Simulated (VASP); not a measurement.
# How the atoms sit in MnAu₂

MnAu₂, tetragonal, space group I4/mmm (No. 139); a = 3.320 Å and c = 8.575 Å. The picture shows the structure after relaxing cell and atoms with PBEsol in VASP.

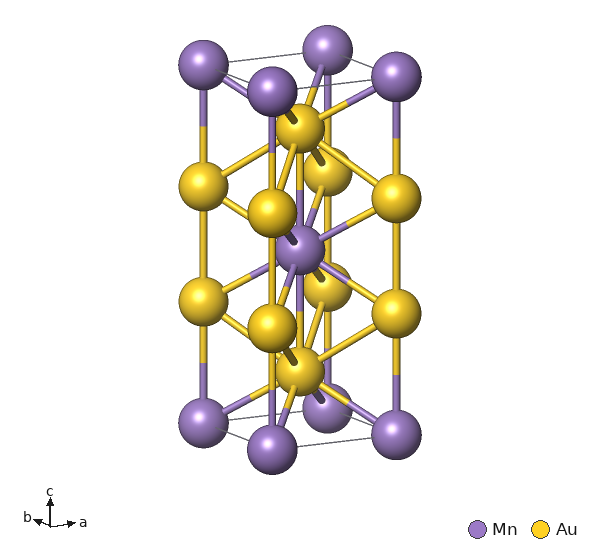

The picture shows more atoms than one cell owns: a corner is shared by eight cells, an edge by four and a face by two. That gives:

| element | place | drawn | share of each | atoms |
| --- | --- | --- | --- | --- |
| Mn | at a corner | 8 | 1/8 | 1 |
| Mn | inside | 1 | 1 | 1 |
| Au | on an edge | 8 | 1/4 | 2 |
| Au | inside | 2 | 1 | 2 |

So the cell holds 2 Mn and 4 Au, which is two formula units of MnAu₂.

Its volume is 94.54 Å³ and the atoms in it weigh 897.74 u, so the density is 897.74 × 1.6605 / 94.54 = 15.77 g/cm³.

Run time: 2 min on 4 MPI ranks of Intel Xeon 6975P-C (Granite Rapids), shared host (VASP, cell relaxation, PBEsol, spin-polarised, MnAu2, 3 atoms, k-mesh 14×14×14, cutoff 270 eV).
